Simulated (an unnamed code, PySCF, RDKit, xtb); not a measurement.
# C5H11N: ranking a sample of isomers, part 3 of 3

Which of a sample of isomers of C5H11N is the most stable in the gas at 298.15 K, and what are its properties? The sample is small against all isomers, and the most stable one of this formula need not be in it.

xtb, the unnamed code and PySCF; isolated molecules. Earlier steps stand in the parts before.

**14. Electronic excitations (TD-PBE0/def2-SVPD)**

An in-house driver calls PySCF's response routines at TD-PBE0/def2-SVPD; it has no typed input.

The program printed:

```text
coarse grid: 13312 points
cycle   1  E = -251.3348151266  dE =  2.600e-01  |g| = 4.581e-01  |ddm| = 5.306e+00
cycle   2  E = -251.2817607762  dE =  5.305e-02  |g| = 6.809e-01  |ddm| = 2.889e+00
cycle   3  E = -251.3871142947  dE = -1.054e-01  |g| = 1.289e-01  |ddm| = 2.118e+00
cycle   4  E = -251.3909725404  dE = -3.858e-03  |g| = 3.196e-02  |ddm| = 2.321e-01
cycle   5  E = -251.3912141623  dE = -2.416e-04  |g| = 6.275e-03  |ddm| = 7.293e-02
cycle   6  E = -251.3912231260  dE = -8.964e-06  |g| = 2.124e-03  |ddm| = 1.368e-02
final grid: 126128 points
cycle   7  E = -251.4246608310  dE = -3.094e-05  |g| = 7.965e-03  |ddm| = 1.028e-01
cycle   8  E = -251.4246546707  dE =  6.160e-06  |g| = 9.335e-03  |ddm| = 3.179e-02
cycle   9  E = -251.4246779409  dE = -2.327e-05  |g| = 4.688e-04  |ddm| = 1.480e-02
cycle  10  E = -251.4246779835  dE = -4.262e-08  |g| = 2.237e-04  |ddm| = 1.631e-03
cycle  11  E = -251.4246779931  dE = -9.581e-09  |g| = 1.054e-04  |ddm| = 7.448e-04
cycle  12  E = -251.4246779955  dE = -2.407e-09  |g| = 1.925e-05  |ddm| = 2.033e-04
cycle  13  E = -251.4246779956  dE = -9.430e-11  |g| = 2.742e-06  |ddm| = 3.796e-05
converged SCF energy = -251.4246779956

Static polarisability (au): isotropic 71.924, principal 59.719 70.948 85.107

Singlet excitations
state   eV       nm        f      main configurations
  1   5.4378    228.0   0.00238   H->L 0.98
  2   6.9531    178.3   0.04070   H->L+1 0.92
  3   7.6697    161.7   0.07846   H->L+2 0.51, H-1->L 0.35
  4   7.7712    159.5   0.07181   H-1->L 0.33, H->L+2 0.30, H->L+4 0.14
  5   7.8640    157.7   0.00985   H-1->L+1 0.84
  6   7.9551    155.9   0.02262   H-2->L 0.77
  7   8.0929    153.2   0.00344   H->L+3 0.48, H-3->L 0.19, H-4->L 0.13
  8   8.1284    152.5   0.00722   H->L+3 0.35, H-4->L 0.28, H-3->L 0.25

Triplet excitations (Tamm-Dancoff, eV): 4.5881 4.8794 6.7479
```

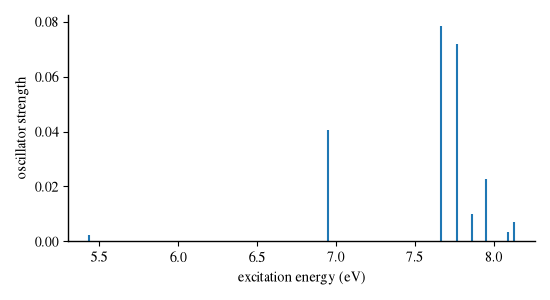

Vertical excitations as sticks.

The roots found:

| excited state | energy (eV) | strength |
| --- | --- | --- |
| 1 | 5.438 | 0.0024 |
| 2 | 6.953 | 0.0407 |
| 3 | 7.670 | 0.0785 |
| 4 | 7.771 | 0.0718 |
| 5 | 7.864 | 0.0098 |
| 6 | 7.955 | 0.0226 |
| 7 | 8.093 | 0.0034 |
| 8 | 8.128 | 0.0072 |

**15. NMR shieldings (GIAO PBE0/pcSseg-1)**

An in-house driver calls PySCF's response routines at GIAO PBE0/pcSseg-1; it has no typed input.

The program printed:

```text
coarse grid: 13312 points
cycle   1  E = -251.4638292344  dE =  3.162e-01  |g| = 4.764e-01  |ddm| = 3.421e+00
cycle   2  E = -251.4132626844  dE =  5.057e-02  |g| = 6.913e-01  |ddm| = 1.175e+00
cycle   3  E = -251.5186239776  dE = -1.054e-01  |g| = 1.336e-01  |ddm| = 7.128e-01
cycle   4  E = -251.5226580269  dE = -4.034e-03  |g| = 3.425e-02  |ddm| = 1.226e-01
cycle   5  E = -251.5229267484  dE = -2.687e-04  |g| = 6.402e-03  |ddm| = 3.963e-02
cycle   6  E = -251.5229354680  dE = -8.720e-06  |g| = 2.321e-03  |ddm| = 7.640e-03
final grid: 126128 points
cycle   7  E = -251.5571570683  dE = -2.754e-05  |g| = 8.264e-03  |ddm| = 2.354e-02
cycle   8  E = -251.5571505407  dE =  6.528e-06  |g| = 9.721e-03  |ddm| = 1.515e-02
cycle   9  E = -251.5571749970  dE = -2.446e-05  |g| = 6.528e-04  |ddm| = 8.176e-03
cycle  10  E = -251.5571750742  dE = -7.722e-08  |g| = 2.800e-04  |ddm| = 7.712e-04
cycle  11  E = -251.5571750890  dE = -1.474e-08  |g| = 1.159e-04  |ddm| = 2.949e-04
cycle  12  E = -251.5571750920  dE = -3.016e-09  |g| = 1.505e-05  |ddm| = 9.742e-05
cycle  13  E = -251.5571750920  dE = -5.309e-11  |g| = 2.336e-06  |ddm| = 1.665e-05
converged SCF energy = -251.5571750920

GIAO shielding tensors (ppm)
atom      isotropic    diamagn.    paramagn.     s11        s22        s33       span
  0 C      165.612     244.530     -78.918    155.013    158.252    183.572     28.559
  1 C      156.396     248.017     -91.621    146.049    156.416    166.723     20.674
  2 C      136.795     250.080    -113.285    116.506    130.920    162.960     46.454
  3 C       -4.162     253.180    -257.341   -122.399    -18.073    127.988    250.387
  4 C      152.908     250.658     -97.750    124.517    148.093    186.115     61.599
  5 N      -96.005     318.826    -414.831   -393.225    -69.318    174.529    567.754
  6 H       29.747      26.568       3.180     25.467     26.995     36.780     11.314
  7 H       30.003      28.163       1.840     25.910     28.178     35.921     10.011
  8 H       30.130      28.698       1.432     26.205     28.357     35.827      9.623
  9 H       29.606      31.813      -2.206     24.602     29.947     34.270      9.668
 10 H       29.687      30.878      -1.191     25.313     29.299     34.450      9.137
 11 H       28.822      32.767      -3.945     25.267     28.460     32.740      7.473
 12 H       29.186      33.013      -3.827     26.401     29.108     32.048      5.647
 13 H       29.044      29.864      -0.820     25.596     28.077     33.460      7.864
 14 H       28.653      30.493      -1.840     24.447     29.680     31.831      7.384
 15 H       29.710      29.806      -0.096     26.617     28.028     34.486      7.869
 16 H       21.592      31.254      -9.662     13.716     24.510     26.550     12.834
```

Isotropic shieldings (absolute, not shifts):

| atoms | shielding (ppm) |
| --- | --- |
| C1 | 165.6 |
| C2 | 156.4 |
| C3 | 136.8 |
| C4 | -4.2 |
| C5 | 152.9 |
| N6 | -96.0 |
| H7 | 29.75 |
| H8 | 30.00 |
| H9 | 30.13 |
| H10 | 29.61 |
| H11 | 29.69 |
| H12 | 28.82 |
| H13 | 29.19 |
| H14 | 29.04 |
| H15 | 28.65 |
| H16 | 29.71 |
| H17 | 21.59 |

**16. The cation at the same geometry (PBE0/def2-SVPD)**

The input, input.yaml:

```yaml
crystal:
  periodic: [false, false, false]
  atoms:
    - {symbol: C, position_ang: [-1.348858, 0.639999, 2.342419]}
    - {symbol: C, position_ang: [-0.571277, -0.327126, 1.449665]}
    - {symbol: C, position_ang: [0.193805, 0.387250, 0.320509]}
    - {symbol: C, position_ang: [1.008261, -0.555932, -0.543498]}
    - {symbol: C, position_ang: [0.232148, -1.405152, -1.528638]}
    - {symbol: N, position_ang: [2.282973, -0.583218, -0.379151]}
    - {symbol: H, position_ang: [-1.880710, 0.106954, 3.156142]}
    - {symbol: H, position_ang: [-0.672297, 1.382906, 2.813533]}
    - {symbol: H, position_ang: [-2.106359, 1.206407, 1.761055]}
    - {symbol: H, position_ang: [-1.270192, -1.077321, 1.018716]}
    - {symbol: H, position_ang: [0.158699, -0.902618, 2.058879]}
    - {symbol: H, position_ang: [0.897979, 1.122237, 0.759684]}
    - {symbol: H, position_ang: [-0.530161, 0.946729, -0.313770]}
    - {symbol: H, position_ang: [-0.283014, -0.760161, -2.272271]}
    - {symbol: H, position_ang: [-0.563044, -1.987531, -1.017553]}
    - {symbol: H, position_ang: [0.892475, -2.110589, -2.070008]}
    - {symbol: H, position_ang: [2.700187, -1.285401, -1.018519]}
basis:
  gaussian:
    orbitals: def2-SVPD
total_charge: 1
magnetization:
  spin_polarized: true
  initial_magnetization: 1
hamiltonian:
  xc: {name: PBE0}
```

Run with:

```bash
$ dft run input.yaml --threads 4 --pin off --max-ram 8700MiB --events-out events.jsonl --progress --plain --runs-dir runs
```

The program printed (excerpt; [...] marks lines left out):

```text
Warning: RAYON_NUM_THREADS=4 ignored (pool sized by the plan → 4); use --threads N
[... 2 set-up lines as earlier in the session ...]
[...]
1724 factors; their error is unknown
[...]
mean field -6832.06261704 eV, -251.0736702377 hartree, gradient 1.4e-5 eV, S^2 0.760266; 5 other end points of the search recorded, 0 dependent functions left out
reference -6832.06265356 eV, -251.0736715799 hartree; 24, 23 occupied and 184, 185 virtual orbitals, 1724 factors
Total energy: -6832.06265356 eV, -251.0736715799 hartree
```

It took 10 s on 4 threads of Arm Neoverse V2, shared host; peak memory 0.76 GiB.

Difference from the parent: 9.55 eV.

**17. The anion at the same geometry (PBE0/def2-SVPD)**

Edit input.yaml of step 16 so:

```diff
@@ -8,3 +8,3 @@
     - {symbol: C, position_ang: [0.232148, -1.405152, -1.528638]}
-    - {symbol: N, position_ang: [2.282973, -0.583218, -0.379151]}
+    - {symbol: "N", position_ang: [2.282973, -0.583218, -0.379151]}
     - {symbol: H, position_ang: [-1.880710, 0.106954, 3.156142]}
@@ -21,9 +21,6 @@
 basis:
-  gaussian:
-    orbitals: def2-SVPD
-total_charge: 1
-magnetization:
-  spin_polarized: true
-  initial_magnetization: 1
-hamiltonian:
-  xc: {name: PBE0}
+  gaussian: {orbitals: def2-SVPD}
+total_charge: -1
+magnetization: {spin_polarized: true, initial_magnetization: 1}
+hamiltonian: {xc: pbe0}
+scf: {lower_state_search: off}
```

Run with:

```bash
$ dft run input.yaml --threads 4 --pin off --max-ram 8700MiB --events-out events.jsonl --progress --plain --runs-dir runs
```

The program printed (excerpt; [...] marks lines left out):

```text
Warning: RAYON_NUM_THREADS=4 ignored (pool sized by the plan → 4); use --threads N
[... 2 set-up lines as earlier in the session ...]
[...]
1724 factors; their error is unknown
[...]
mean field -6839.99297896 eV, -251.3651056630 hartree, gradient 9.5e-6 eV, S^2 0.751323; 0 other end points of the search recorded, 0 dependent functions left out
reference -6839.99302383 eV, -251.3651073118 hartree; 25, 24 occupied and 183, 184 virtual orbitals, 1724 factors
Total energy: -6839.99302383 eV, -251.3651073118 hartree
Checks for a lower state left out: stability, starts, cluster_reference, orbital_swaps, neighbouring_geometries, increment
```

Wall time 5.7 s (4 threads of Arm Neoverse V2, shared host); peak memory 0.7 GiB.

Parent less the species with the added electron: -1.62 eV. The extra electron isn't bound at this geometry, so the number measures the basis, not the molecule.

**18. The triplet at the same geometry (PBE0/def2-SVPD)**

Edit input.yaml of step 17 so:

```diff
@@ -8,3 +8,3 @@
     - {symbol: C, position_ang: [0.232148, -1.405152, -1.528638]}
-    - {symbol: "N", position_ang: [2.282973, -0.583218, -0.379151]}
+    - {symbol: N, position_ang: [2.282973, -0.583218, -0.379151]}
     - {symbol: H, position_ang: [-1.880710, 0.106954, 3.156142]}
@@ -22,5 +22,4 @@
   gaussian: {orbitals: def2-SVPD}
-total_charge: -1
-magnetization: {spin_polarized: true, initial_magnetization: 1}
-hamiltonian: {xc: pbe0}
-scf: {lower_state_search: off}
+total_charge: 0
+magnetization: {spin_polarized: true, initial_magnetization: 2}
+hamiltonian: {xc: {name: PBE0}}
```

Run with:

```bash
$ dft run input.yaml --threads 4 --pin off --max-ram 8700MiB --events-out events.jsonl --progress --plain --runs-dir runs
```

The program printed (excerpt; [...] marks lines left out):

```text
Warning: RAYON_NUM_THREADS=4 ignored (pool sized by the plan → 4); use --threads N
[... 2 set-up lines as earlier in the session ...]
[...]
1724 factors; their error is unknown
[...]
mean field -6836.98993289 eV, -251.2547457556 hartree, gradient 7.8e-6 eV, S^2 2.007449; 2 other end points of the search recorded, 0 dependent functions left out
reference -6836.98997271 eV, -251.2547472189 hartree; 25, 23 occupied and 183, 185 virtual orbitals, 1724 factors
Total energy: -6836.98997271 eV, -251.2547472189 hartree
```

It took 14 s on 4 threads of Arm Neoverse V2, shared host; peak memory 1.1 GiB.

It lies 4.62 eV above the singlet.

**19. Summary of results**

The summary covers parts 1 to 3.

```
                                           quantity                                                                     value
                             lowest structure found                                                        CCCC(C)=N, singlet
                                      next finalist                               NC1CCCC1, singlet, 0.3 kcal/mol higher in G
          share at equilibrium, among the finalists                                                                    62.9 %
                                             funnel  40 starts, 39 minima at GFN2-xTB, 18 screening runs, 7 relaxed, 7 ranked
                     dipole moment (PBE0/def2-SVPD)                                                                    2.45 D
                       HOMO energy (PBE0/def2-SVPD)                                                                  -7.45 eV
                       LUMO energy (PBE0/def2-SVPD)                                                                  -0.03 eV
                     HOMO–LUMO gap (PBE0/def2-SVPD)                                                                   7.42 eV
              lowest excitation (TD-PBE0/def2-SVPD)                                                       5.44 eV (f = 0.002)
       strongest of the states computed, same level                                                       7.67 eV (f = 0.078)
lowest triplet excitation, same level, Tamm-Dancoff                                                                   4.59 eV
                         vertical ionisation energy                                                                   9.55 eV
                         vertical electron affinity                        -1.62 eV (unbound: the value depends on the basis)
                      vertical triplet less singlet                                                                  +4.62 eV
```

In words: The search ends on `CCCC(C)=N`. Its margin of 0.3 kcal/mol is inside the likely error of CCSD(T)/def2-SVP + MP2/def2-TZVPP - MP2/def2-SVP with harmonic terms (about 1.5 kcal/mol), so the order of the first two is not settled. The thermal terms turn the order: in electronic energy alone `NC1CCCC1` is lowest. They come from GFN2-xTB, so the order rests on a rough term. With modes this soft, harmonic terms can't settle so small a difference. GFN2-xTB, HF/STO-3G, r2SCAN-D4/def2-SVP, PBE-D3(BJ)/def2-SVP and HF/def2-SVP favour the singlet C1CCNCC1; MP2/def2-SVP favours the singlet NC1CCCC1. 23 minima inside the window were never screened. Measured heats of formation are -54.9 kJ/mol (298.15 K; CRC Handbook of Chemistry and Physics) for c086a and -47.1 kJ/mol (298.15 K; CRC Handbook of Chemistry and Physics) for c878a: a difference of +7.8 kJ/mol, against +9.4 calculated. The search is not exhaustive (a finite list of starts, one conformer a finalist), so a lower isomer can't be ruled out. Only 14 drawn patterns were tried, so whole families of isomers are missing, and the result ranks this sample alone.
